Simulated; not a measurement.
# ClFH₂INZr: one molecule under many settings

Aim: run ClFH₂INZr under a spread of inputs, and see what each costs and gives.

The runs use an electronic-structure code, Gaussian basis; the settings change from run to run.

1 further run of the same task is left out (for a known fault of the program).

### 1 The molecule

The structure was relaxed beforehand with PBE0-D4 in a triple-zeta def2 set. Zr, I take a core potential in def2 sets; no spin-orbit term is included.

SMILES `[NH2][Zr]([F])([Cl])[I]`, 7 atoms, charge 0, spin multiplicity 1.

Atoms are counted from 1 here; the program's logs count them from 0.

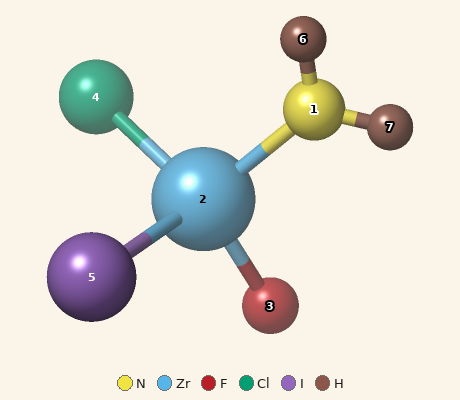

The structure; nitrogen yellow, zirconium blue, fluorine red, chlorine teal, iodine purple, hydrogen brown; atoms are numbered from 1 in the order of the file.

### 2 rPW86-PBE/ANO-RCC-VTZP

This run has a grid of angular degree 11, rVV10 dispersion.

Contents of in.yaml:

```yaml
crystal:
  periodic: [false, false, false]
  atoms:
    - {symbol: N, position_ang: [-0.180690, 1.232559, 0.235461]}
    - {symbol: Zr, position_ang: [-0.042184, -0.729776, -0.087025]}
    - {symbol: F, position_ang: [-1.780982, -1.320992, -0.516705]}
    - {symbol: Cl, position_ang: [0.842886, -1.724924, 1.841848]}
    - {symbol: I, position_ang: [1.663019, -1.144351, -2.173561]}
    - {symbol: H, position_ang: [0.542595, 1.812313, 0.641916]}
    - {symbol: H, position_ang: [-0.983344, 1.807172, 0.012366]}
basis:
  gaussian: {orbitals: ANO-RCC-VTZP, final_grid: {core_spheres: 5, valence_spheres: 4, degree: 11}}
hamiltonian: {xc: {name: rPW86-PBE}, dispersion: rvv10}
output: {forces: true}
```

Run with:

```console
$ dft run in.yaml --threads 4 --pin off --events-out ev --progress --plain --max-ram 10444MiB
```

Standard output, shortened:

```text
Functional definition: rPW86-PBE+rVV10
  name "rPW86-PBE+rVV10"
  cite "Murray, Lee & Langreth, J. Chem. Theory Comput. 5, 2754 (2009) doi:10.1021/ct900365q"
  cite "Perdew, Burke & Ernzerhof, Phys. Rev. Lett. 77, 3865 (1996) doi:10.1103/PhysRevLett.77.3865"
  cite "Vydrov & Van Voorhis, J. Chem. Phys. 133, 244103 (2010) doi:10.1063/1.3521275"
  cite "Sabatini, Gorni & de Gironcoli, Phys. Rev. B 87, 041108(R) (2013) doi:10.1103/PhysRevB.87.041108"
  parent "pbe"
[...]
2064 factors; their error is unknown
[...]
mean field -308437.85791041 eV, -11334.8822115184 hartree, gradient 5.0e-5 eV, S^2 0.000000; 0 other end points of the search recorded, 0 dependent functions left out
[...]
reference -308437.85805106 eV, -11334.8822166872 hartree; 64, 64 occupied and 194, 194 virtual orbitals, 2064 factors
Total energy: -308437.85805106 eV, -11334.8822166872 hartree
Relativity: scalar
Atom 0 at    -0.180690     1.232559     0.235461 Å, force    -0.008256     0.218961     0.107001 eV/Å
Atom 1 at    -0.042184    -0.729776    -0.087025 Å, force     0.339878    -0.217405    -0.032174 eV/Å
Atom 2 at    -1.780982    -1.320992    -0.516705 Å, force    -0.651178    -0.216335    -0.164064 eV/Å
Atom 3 at     0.842886    -1.724924     1.841848 Å, force     0.168212    -0.167373     0.332063 eV/Å
Atom 4 at     1.663019    -1.144351    -2.173561 Å, force     0.195385    -0.041618    -0.245595 eV/Å
Atom 5 at     0.542595     1.812313     0.641916 Å, force     0.170064     0.184566     0.100690 eV/Å
Atom 6 at    -0.983344     1.807172     0.012366 Å, force    -0.214105     0.239204    -0.097922 eV/Å
Dipole moment:    -0.126625     0.569380     0.108985 e Å
```

Wall time 15 s (4 threads of Arm Neoverse V1, shared host); peak memory 0.77 GiB.

Largest force 0.706 eV/Å, dipole 2.85 D.

### 3 wB97/def2-TZVP

Options: a grid of angular degree 23.

in.yaml: that of step 2 with these lines changed.

```diff
@@ -11,4 +11,4 @@
 basis:
-  gaussian: {orbitals: ANO-RCC-VTZP, final_grid: {core_spheres: 5, valence_spheres: 4, degree: 11}}
-hamiltonian: {xc: {name: rPW86-PBE}, dispersion: rvv10}
+  gaussian: {orbitals: def2-TZVP, final_grid: {core_spheres: 8, valence_spheres: 7, degree: 23}}
+hamiltonian: {xc: {name: wB97}}
 output: {forces: true}
```

Launched as before.

Standard output, shortened:

```text
Functional definition: wB97
  name "wB97"
  cite "Chai & Head-Gordon, J. Chem. Phys. 128, 084106 (2008) doi:10.1063/1.2834918"
  cite "Becke, J. Chem. Phys. 107, 8554 (1997) doi:10.1063/1.475007"
[...]
  # The coefficients of nought are those of the uniform gas.
[...]
      + integral(e_c_pw_opposite_spin*poly(b97_u_opposite, 1, cos1, cos2, cos3, cos4))
1343 factors; their error is unknown
407 factors; integrals over basis functions are off by at most 3.5e-5 eV
[...]
mean field -26153.74951281 eV, -961.1325669475 hartree, gradient 1.0e-5 eV, S^2 0.000000; 0 other end points of the search recorded, 0 dependent functions left out
[...]
reference -26153.74949767 eV, -961.1325663914 hartree; 36, 36 occupied and 165, 165 virtual orbitals, 1343 factors
Total energy: -26153.74949767 eV, -961.1325663914 hartree
Atom 0 at    -0.180690     1.232559     0.235461 Å, force    -0.059692     0.039890     0.009371 eV/Å
Atom 1 at    -0.042184    -0.729776    -0.087025 Å, force     0.259445     0.048806     0.042601 eV/Å
Atom 2 at    -1.780982    -1.320992    -0.516705 Å, force    -0.222676    -0.060412    -0.041923 eV/Å
Atom 3 at     0.842886    -1.724924     1.841848 Å, force    -0.008911    -0.029693     0.040069 eV/Å
Atom 4 at     1.663019    -1.144351    -2.173561 Å, force     0.028957    -0.027528    -0.058885 eV/Å
Atom 5 at     0.542595     1.812313     0.641916 Å, force     0.001970     0.012862     0.001276 eV/Å
Atom 6 at    -0.983344     1.807172     0.012366 Å, force     0.000908     0.016076     0.007490 eV/Å
Dipole moment:    -0.169895     0.588252     0.111222 e Å
```

Wall time 2.9 s (4 threads of Arm Neoverse V1, shared host); peak memory 0.37 GiB.

Largest force 0.267 eV/Å, dipole 2.99 D.

### 4 PBE-QIDH/x2c-TZVPPall

in.yaml: that of step 3 with these lines changed.

```diff
@@ -11,4 +11,4 @@
 basis:
-  gaussian: {orbitals: def2-TZVP, final_grid: {core_spheres: 8, valence_spheres: 7, degree: 23}}
-hamiltonian: {xc: {name: wB97}}
+  gaussian: {orbitals: x2c-TZVPPall}
+hamiltonian: {xc: {name: PBE-QIDH}}
 output: {forces: true}
```

The command is unchanged.

Standard output, shortened:

```text
Functional definition: PBE-QIDH
  name "PBE-QIDH"
  cite "Brémond, Sancho-García, Pérez-Jiménez & Adamo, J. Chem. Phys. 141, 031101 (2014) doi:10.1063/1.4890314"
  cite "Perdew, Burke & Ernzerhof, Phys. Rev. Lett. 77, 3865 (1996) doi:10.1103/PhysRevLett.77.3865"
[...]
1987 factors; integrals over basis functions are off by at most 1.3e-3 eV
[...]
mean field -308290.46650158 eV, -11329.4656771495 hartree, gradient 3.7e-6 eV, S^2 0.000000; 0 other end points of the search recorded, 0 dependent functions left out
39 core orbitals not correlated: weight in the atoms' cores, before any rotation towards them, 1.000 or more for the frozen orbitals, at most 0.000 for the correlated occupied ones
reference -308290.46652280 eV, -11329.4656779293 hartree; 25, 25 occupied and 207, 207 virtual orbitals, 1987 factors
second order -46.09731776 eV of doubles, -0.00000000 eV of singles
[...]
Total energy: -308305.83229539 eV, -11330.0303596566 hartree
Relativity: scalar
Atom 0 at    -0.180690     1.232559     0.235461 Å, force    -0.013337     0.031664     0.009345 eV/Å
Atom 1 at    -0.042184    -0.729776    -0.087025 Å, force    -0.132077     0.023566    -0.044722 eV/Å
Atom 2 at    -1.780982    -1.320992    -0.516705 Å, force     0.257532     0.098371     0.066731 eV/Å
Atom 3 at     0.842886    -1.724924     1.841848 Å, force    -0.043705     0.046422    -0.094178 eV/Å
Atom 4 at     1.663019    -1.144351    -2.173561 Å, force    -0.081482     0.015798     0.100404 eV/Å
Atom 5 at     0.542595     1.812313     0.641916 Å, force    -0.143054    -0.107769    -0.081196 eV/Å
Atom 6 at    -0.983344     1.807172     0.012366 Å, force     0.156123    -0.108051     0.043616 eV/Å
Dipole moment:    -0.140700     0.585336     0.119796 e Å
```

It took 43 s on 4 threads of Arm Neoverse V1, shared host; peak memory 1.2 GiB.

Largest force 0.284 eV/Å, dipole 2.95 D.

### 5 MP2/def2-mTZVP

Set apart from the defaults: multiplicity 3, atoms shaken by 0.03 Å, correlated electrons set to all.

Contents of in.yaml:

```yaml
crystal:
  periodic: [false, false, false]
  atoms:
    - {symbol: N, position_ang: [-0.199080, 1.186309, 0.293747]}
    - {symbol: Zr, position_ang: [-0.008268, -0.726840, -0.037479]}
    - {symbol: F, position_ang: [-1.785336, -1.368809, -0.500232]}
    - {symbol: Cl, position_ang: [0.868869, -1.775367, 1.825974]}
    - {symbol: I, position_ang: [1.674686, -1.121756, -2.164506]}
    - {symbol: H, position_ang: [0.572509, 1.796422, 0.623532]}
    - {symbol: H, position_ang: [-0.973702, 1.806054, 0.032477]}
basis:
  gaussian: {orbitals: def2-mTZVP}
magnetization: {spin_polarized: true, initial_magnetization: 2}
hamiltonian: {xc: {name: HF}}
correlation: {method: mp2, electrons: all}
output: {forces: true}
```

Same command.

Standard output, shortened:

```text
Functional definition: HF
  name "HF"
  cite "Fock, Z. Phys. 61, 126 (1930) doi:10.1007/BF01340294"
  parent pbe
[...]
1281 factors; integrals over basis functions are off by at most 9.7e-4 eV
[...]
mean field -26064.36118535 eV, -957.8476065030 hartree, gradient 2.7e-6 eV, S^2 2.010330; 23 other end points of the search recorded, 0 dependent functions left out
reference -26064.36118535 eV, -957.8476065030 hartree; 37, 35 occupied and 98, 100 virtual orbitals, 1281 factors
second order -25.93912341 eV of doubles, -0.00000000 eV of singles
[...]
Total energy: -26090.30030876 eV, -958.8008517062 hartree
Atom 0 at    -0.199080     1.186309     0.293747 Å, force     0.255592     6.647900     1.071656 eV/Å
Atom 1 at    -0.008268    -0.726840    -0.037479 Å, force     0.234213    -6.449043    -2.256055 eV/Å
Atom 2 at    -1.785336    -1.368809    -0.500232 Å, force    -0.792690    -0.212022    -0.044116 eV/Å
Atom 3 at     0.868869    -1.775367     1.825974 Å, force     0.453403    -0.558205     1.594494 eV/Å
Atom 4 at     1.674686    -1.121756    -2.164506 Å, force     0.364419     0.253517    -0.475539 eV/Å
Atom 5 at     0.572509     1.796422     0.623532 Å, force    -0.293744     0.219018    -0.035451 eV/Å
Atom 6 at    -0.973702     1.806054     0.032477 Å, force    -0.221193     0.098833     0.145011 eV/Å
Dipole moment:    -0.229863     1.583415     0.345614 e Å
```

Run time: 38 s. Hardware: 4 threads of Arm Neoverse V1, shared host; peak memory 0.85 GiB.

Largest force 6.836 eV/Å, dipole 7.86 D, ⟨S²⟩ 2.010.

### 6 r2SCAN/def2-mTZVP

This run has a grid of angular degree 23, D3(BJ) with three-body dispersion, high accuracy.

Contents of in.yaml:

```yaml
crystal:
  periodic: [false, false, false]
  atoms:
    - {symbol: N, position_ang: [-0.180690, 1.232559, 0.235461]}
    - {symbol: Zr, position_ang: [-0.042184, -0.729776, -0.087025]}
    - {symbol: F, position_ang: [-1.780982, -1.320992, -0.516705]}
    - {symbol: Cl, position_ang: [0.842886, -1.724924, 1.841848]}
    - {symbol: I, position_ang: [1.663019, -1.144351, -2.173561]}
    - {symbol: H, position_ang: [0.542595, 1.812313, 0.641916]}
    - {symbol: H, position_ang: [-0.983344, 1.807172, 0.012366]}
basis:
  gaussian: {orbitals: def2-mTZVP, final_grid: {core_spheres: 8, valence_spheres: 7, degree: 23}}
hamiltonian: {xc: {name: r2SCAN}, dispersion: d3bjatm}
accuracy: high
output: {forces: true}
```

Launched as before.

Standard output, shortened:

```text
Functional definition: r2SCAN
  name "r2SCAN"
  cite "Furness, Kaplan, Ning, Perdew & Sun, J. Phys. Chem. Lett. 11, 8208 (2020) doi:10.1021/acs.jpclett.0c02405"
  cite "Furness, Kaplan, Ning, Perdew & Sun, J. Phys. Chem. Lett. 11, 9248 (2020) doi:10.1021/acs.jpclett.0c03077"
  parent r2scan
[...]
2607 factors; integrals over basis functions are off by at most 2.7e-8 eV
[...]
mean field -26151.88127945 eV, -961.0639106381 hartree, gradient 4.1e-8 eV, S^2 0.000000; 0 other end points of the search recorded, 0 dependent functions left out
[...]
reference -26151.88128125 eV, -961.0639107041 hartree; 36, 36 occupied and 99, 99 virtual orbitals, 2607 factors
Total energy: -26151.94089943 eV, -961.0661016318 hartree
Atom 0 at    -0.180690     1.232559     0.235461 Å, force    -0.030348     0.074308     0.024345 eV/Å
Atom 1 at    -0.042184    -0.729776    -0.087025 Å, force     0.186154    -0.006816    -0.092881 eV/Å
Atom 2 at    -1.780982    -1.320992    -0.516705 Å, force    -0.428012    -0.123478    -0.099412 eV/Å
Atom 3 at     0.842886    -1.724924     1.841848 Å, force     0.136271    -0.150825     0.315320 eV/Å
Atom 4 at     1.663019    -1.144351    -2.173561 Å, force     0.150858    -0.041873    -0.189193 eV/Å
Atom 5 at     0.542595     1.812313     0.641916 Å, force     0.129363     0.126273     0.075734 eV/Å
Atom 6 at    -0.983344     1.807172     0.012366 Å, force    -0.144285     0.122411    -0.033913 eV/Å
Dipole moment:    -0.140484     0.621644     0.083275 e Å
```

Wall time 4.9 s (4 threads of Arm Neoverse V1, shared host); peak memory 0.4 GiB.

Largest force 0.456 eV/Å, dipole 3.09 D.

### 7 revPBE/x2c-TZVPPall

Set apart from the defaults: atoms shaken by 0.03 Å, finite nuclei, D4 dispersion, high accuracy.

Contents of in.yaml:

```yaml
crystal:
  periodic: [false, false, false]
  atoms:
    - {symbol: N, position_ang: [-0.234444, 1.268794, 0.234903]}
    - {symbol: Zr, position_ang: [-0.079034, -0.734695, -0.105772]}
    - {symbol: F, position_ang: [-1.760415, -1.324860, -0.510645]}
    - {symbol: Cl, position_ang: [0.882764, -1.724787, 1.835484]}
    - {symbol: I, position_ang: [1.593152, -1.164211, -2.144577]}
    - {symbol: H, position_ang: [0.483026, 1.849601, 0.635920]}
    - {symbol: H, position_ang: [-0.967269, 1.769940, -0.035618]}
basis:
  gaussian: {orbitals: x2c-TZVPPall, nuclear_model: gaussian}
hamiltonian: {xc: {name: revPBE}, dispersion: d4}
accuracy: high
```

The command is unchanged.

Standard output:

```text
Functional definition: revPBE
  name "revPBE"
  cite "Zhang & Yang, Phys. Rev. Lett. 80, 890 (1998) doi:10.1103/PhysRevLett.80.890"
  cite "Perdew, Burke & Ernzerhof, Phys. Rev. Lett. 77, 3865 (1996) doi:10.1103/PhysRevLett.77.3865"
  parameter kappa = 1.245
  parameter beta = 0.06672455060314922
  exchange = pbe_x(kappa = kappa, mu = beta*pi^2/3)
  correlation = pbe_c(beta = beta)
4468 factors; integrals over basis functions are off by at most 3.9e-8 eV
mean field evaluation 1: about -308328.8188 eV, gradient 8.7e1 eV
mean field evaluation 2: about -308229.9483 eV, gradient 2.0e2 eV
mean field evaluation 4: about -308338.6274 eV, gradient 4.4e1 eV
mean field evaluation 8: about -308343.0456 eV, gradient 6.8e-1 eV
mean field evaluation 16: about -308343.0413 eV, gradient 4.2e-3 eV
mean field -308343.04125082 eV, -11331.3977635478 hartree, gradient 2.6e-8 eV, S^2 0.000000; 0 other end points of the search recorded, 0 dependent functions left out
reference -308343.04125837 eV, -11331.3977638253 hartree; 64, 64 occupied and 207, 207 virtual orbitals, 4468 factors
Total energy: -308343.49251019 eV, -11331.4143470236 hartree
Relativity: scalar
```

It took 22 s on 4 threads of Arm Neoverse V1, shared host; peak memory 1.8 GiB.

### 8 B2PLYP/def2-mTZVP

This run has high accuracy.

Contents of in.yaml:

```yaml
crystal:
  periodic: [false, false, false]
  atoms:
    - {symbol: N, position_ang: [-0.180690, 1.232559, 0.235461]}
    - {symbol: Zr, position_ang: [-0.042184, -0.729776, -0.087025]}
    - {symbol: F, position_ang: [-1.780982, -1.320992, -0.516705]}
    - {symbol: Cl, position_ang: [0.842886, -1.724924, 1.841848]}
    - {symbol: I, position_ang: [1.663019, -1.144351, -2.173561]}
    - {symbol: H, position_ang: [0.542595, 1.812313, 0.641916]}
    - {symbol: H, position_ang: [-0.983344, 1.807172, 0.012366]}
basis:
  gaussian: {orbitals: def2-mTZVP}
hamiltonian: {xc: {name: B2PLYP}}
accuracy: high
output: {forces: true}
```

Same command.

Standard output, shortened:

```text
Functional definition: B2PLYP
  name "B2PLYP"
  cite "Grimme, J. Chem. Phys. 124, 034108 (2006) doi:10.1063/1.2148954"
  cite "Becke, Phys. Rev. A 38, 3098 (1988) doi:10.1103/PhysRevA.38.3098"
  cite "Lee, Yang & Parr, Phys. Rev. B 37, 785 (1988) doi:10.1103/PhysRevB.37.785"
[...]
2607 factors; integrals over basis functions are off by at most 2.7e-8 eV
[...]
mean field -26124.39632023 eV, -960.0538570165 hartree, gradient 4.9e-8 eV, S^2 0.000000; 0 other end points of the search recorded, 0 dependent functions left out
11 core orbitals not correlated: weight in the atoms' cores, before any rotation towards them, 1.000 or more for the frozen orbitals, at most 0.000 for the correlated occupied ones
reference -26124.39634985 eV, -960.0538581052 hartree; 25, 25 occupied and 99, 99 virtual orbitals, 2607 factors
second order -31.12197179 eV of doubles, -0.00000000 eV of singles
[...]
Total energy: -26132.79928223 eV, -960.3626601745 hartree
Atom 0 at    -0.180690     1.232559     0.235461 Å, force    -0.045645     0.285106     0.051572 eV/Å
Atom 1 at    -0.042184    -0.729776    -0.087025 Å, force     0.262301     0.003124    -0.047237 eV/Å
Atom 2 at    -1.780982    -1.320992    -0.516705 Å, force    -0.666101    -0.203915    -0.150307 eV/Å
Atom 3 at     0.842886    -1.724924     1.841848 Å, force     0.192739    -0.228781     0.451672 eV/Å
Atom 4 at     1.663019    -1.144351    -2.173561 Å, force     0.279030    -0.079271    -0.349722 eV/Å
Atom 5 at     0.542595     1.812313     0.641916 Å, force     0.121079     0.113960     0.077899 eV/Å
Atom 6 at    -0.983344     1.807172     0.012366 Å, force    -0.143404     0.109777    -0.033876 eV/Å
Dipole moment:    -0.141440     0.628114     0.100094 e Å
```

It took 27 s on 4 threads of Arm Neoverse V1, shared host; peak memory 0.73 GiB.

Largest force 0.713 eV/Å, dipole 3.13 D.

### 9 wPBEh/def2-SVPD

This run has atoms shaken by 0.03 Å, finite nuclei, the search for lower states set to light.

Contents of in.yaml:

```yaml
crystal:
  periodic: [false, false, false]
  atoms:
    - {symbol: N, position_ang: [-0.206877, 1.265508, 0.274912]}
    - {symbol: Zr, position_ang: [-0.054146, -0.726537, -0.076655]}
    - {symbol: F, position_ang: [-1.801178, -1.339805, -0.525408]}
    - {symbol: Cl, position_ang: [0.808022, -1.678501, 1.839019]}
    - {symbol: I, position_ang: [1.664912, -1.154345, -2.186231]}
    - {symbol: H, position_ang: [0.567737, 1.800152, 0.669313]}
    - {symbol: H, position_ang: [-0.990983, 1.793799, 0.004516]}
basis:
  gaussian: {orbitals: def2-SVPD, nuclear_model: gaussian}
hamiltonian: {xc: {name: wPBEh}}
scf: {lower_state_search: light}
output: {forces: true}
```

Same command.

Standard output, shortened:

```text
Functional definition: wPBEh
  name "wPBEh"
  cite "Heyd, Scuseria & Ernzerhof, J. Chem. Phys. 118, 8207 (2003) doi:10.1063/1.1564060"
  cite "Krukau, Vydrov, Izmaylov & Scuseria, J. Chem. Phys. 125, 224106 (2006) doi:10.1063/1.2404663"
  cite "Heyd & Scuseria, J. Chem. Phys. 120, 7274 (2004) doi:10.1063/1.1668634"
  cite "Ernzerhof & Perdew, J. Chem. Phys. 109, 3313 (1998) doi:10.1063/1.476928"
  cite "Perdew, Burke & Ernzerhof, Phys. Rev. Lett. 77, 3865 (1996) doi:10.1103/PhysRevLett.77.3865"
  parent pbe
[...]
1579 factors; integrals over basis functions are off by at most 9.2e-4 eV
134 factors; integrals over basis functions are off by at most 2.3e-5 eV
[...]
mean field -26136.71868562 eV, -960.5066955923 hartree, gradient 3.8e-5 eV, S^2 0.000000; 0 other end points of the search recorded, 0 dependent functions left out
[...]
reference -26136.71875730 eV, -960.5066982263 hartree; 36, 36 occupied and 119, 119 virtual orbitals, 1579 factors
Total energy: -26136.71875730 eV, -960.5066982263 hartree
Atom 0 at    -0.206877     1.265508     0.274912 Å, force     1.557975    -1.838302     0.257612 eV/Å
Atom 1 at    -0.054146    -0.726537    -0.076655 Å, force    -0.308531     0.763743    -0.692393 eV/Å
Atom 2 at    -1.801178    -1.339805    -0.525408 Å, force     0.069852     0.047055     0.045577 eV/Å
Atom 3 at     0.808022    -1.678501     1.839019 Å, force     0.301371    -0.339554     0.632071 eV/Å
Atom 4 at     1.664912    -1.154345    -2.186231 Å, force    -0.101276     0.041171     0.156348 eV/Å
Atom 5 at     0.567737     1.800152     0.669313 Å, force    -0.430070     0.160775    -0.109466 eV/Å
Atom 6 at    -0.990983     1.793799     0.004516 Å, force    -1.089320     1.165112    -0.289749 eV/Å
Dipole moment:    -0.083886     0.532359     0.142179 e Å
```

It took 4.7 s on 4 threads of Arm Neoverse V1, shared host; peak memory 0.5 GiB.

Largest force 2.423 eV/Å, dipole 2.68 D.

### 10 All runs side by side

| level | charge | multiplicity | geometry | functions | energy (eV) | time |
| --- | --- | --- | --- | --- | --- | --- |
| rPW86-PBE/ANO-RCC-VTZP | 0 | 1 | relaxed | 258 | -308437.858 | 15 s |
| wB97/def2-TZVP | 0 | 1 | relaxed | 201 | -26153.749 | 2.9 s |
| PBE-QIDH/x2c-TZVPPall | 0 | 1 | relaxed | 271 | -308305.832 | 43 s |
| MP2/def2-mTZVP | 0 | 3 | shaken | 135 | -26090.300 | 38 s |
| r2SCAN/def2-mTZVP | 0 | 1 | relaxed | 135 | -26151.941 | 4.9 s |
| revPBE/x2c-TZVPPall | 0 | 1 | shaken | 271 | -308343.493 | 22 s |
| B2PLYP/def2-mTZVP | 0 | 1 | relaxed | 135 | -26132.799 | 27 s |
| wPBEh/def2-SVPD | 0 | 1 | shaken | 155 | -26136.719 | 4.7 s |

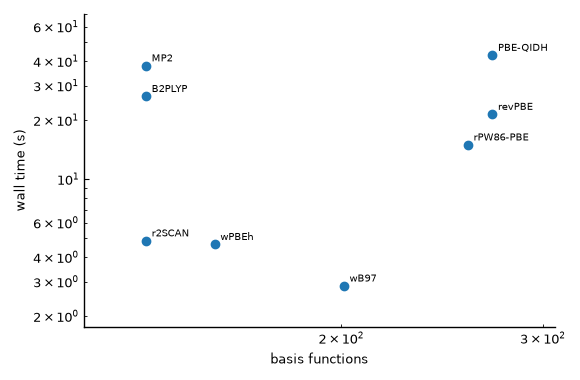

Wall time against the number of basis functions (shared host).

### 11 Outcome

| quantity | value |
| --- | --- |
| runs | 8 |
| quickest | wB97/def2-TZVP, 2.9 s |
| slowest | PBE-QIDH/x2c-TZVPPall, 43 s |
| spread of total energies, same state and geometry | 282305.1 eV |
| dipole, same state and geometry | 2.85 to 3.13 D |

What this shows: PBE-QIDH/x2c-TZVPPall took 15 times as long as wB97/def2-TZVP. The jobs differ in tasks and options as well as level. The totals spread over 282305 eV; they can't be compared across methods or bases. Some of these runs are scalar-relativistic and others not, which shifts the totals of all-electron atoms past neon by eV; core potentials, where a basis has them, take the core out of the total altogether. At the PBE0-D4/def2-TZVP geometry and in the same state, runs without warnings or point charges leave forces up to 0.71 eV/Å (B2PLYP/def2-mTZVP), against 2.4 eV/Å where the atoms were moved. At that geometry and state the dipole changes by 10 % between the lowest and highest value.
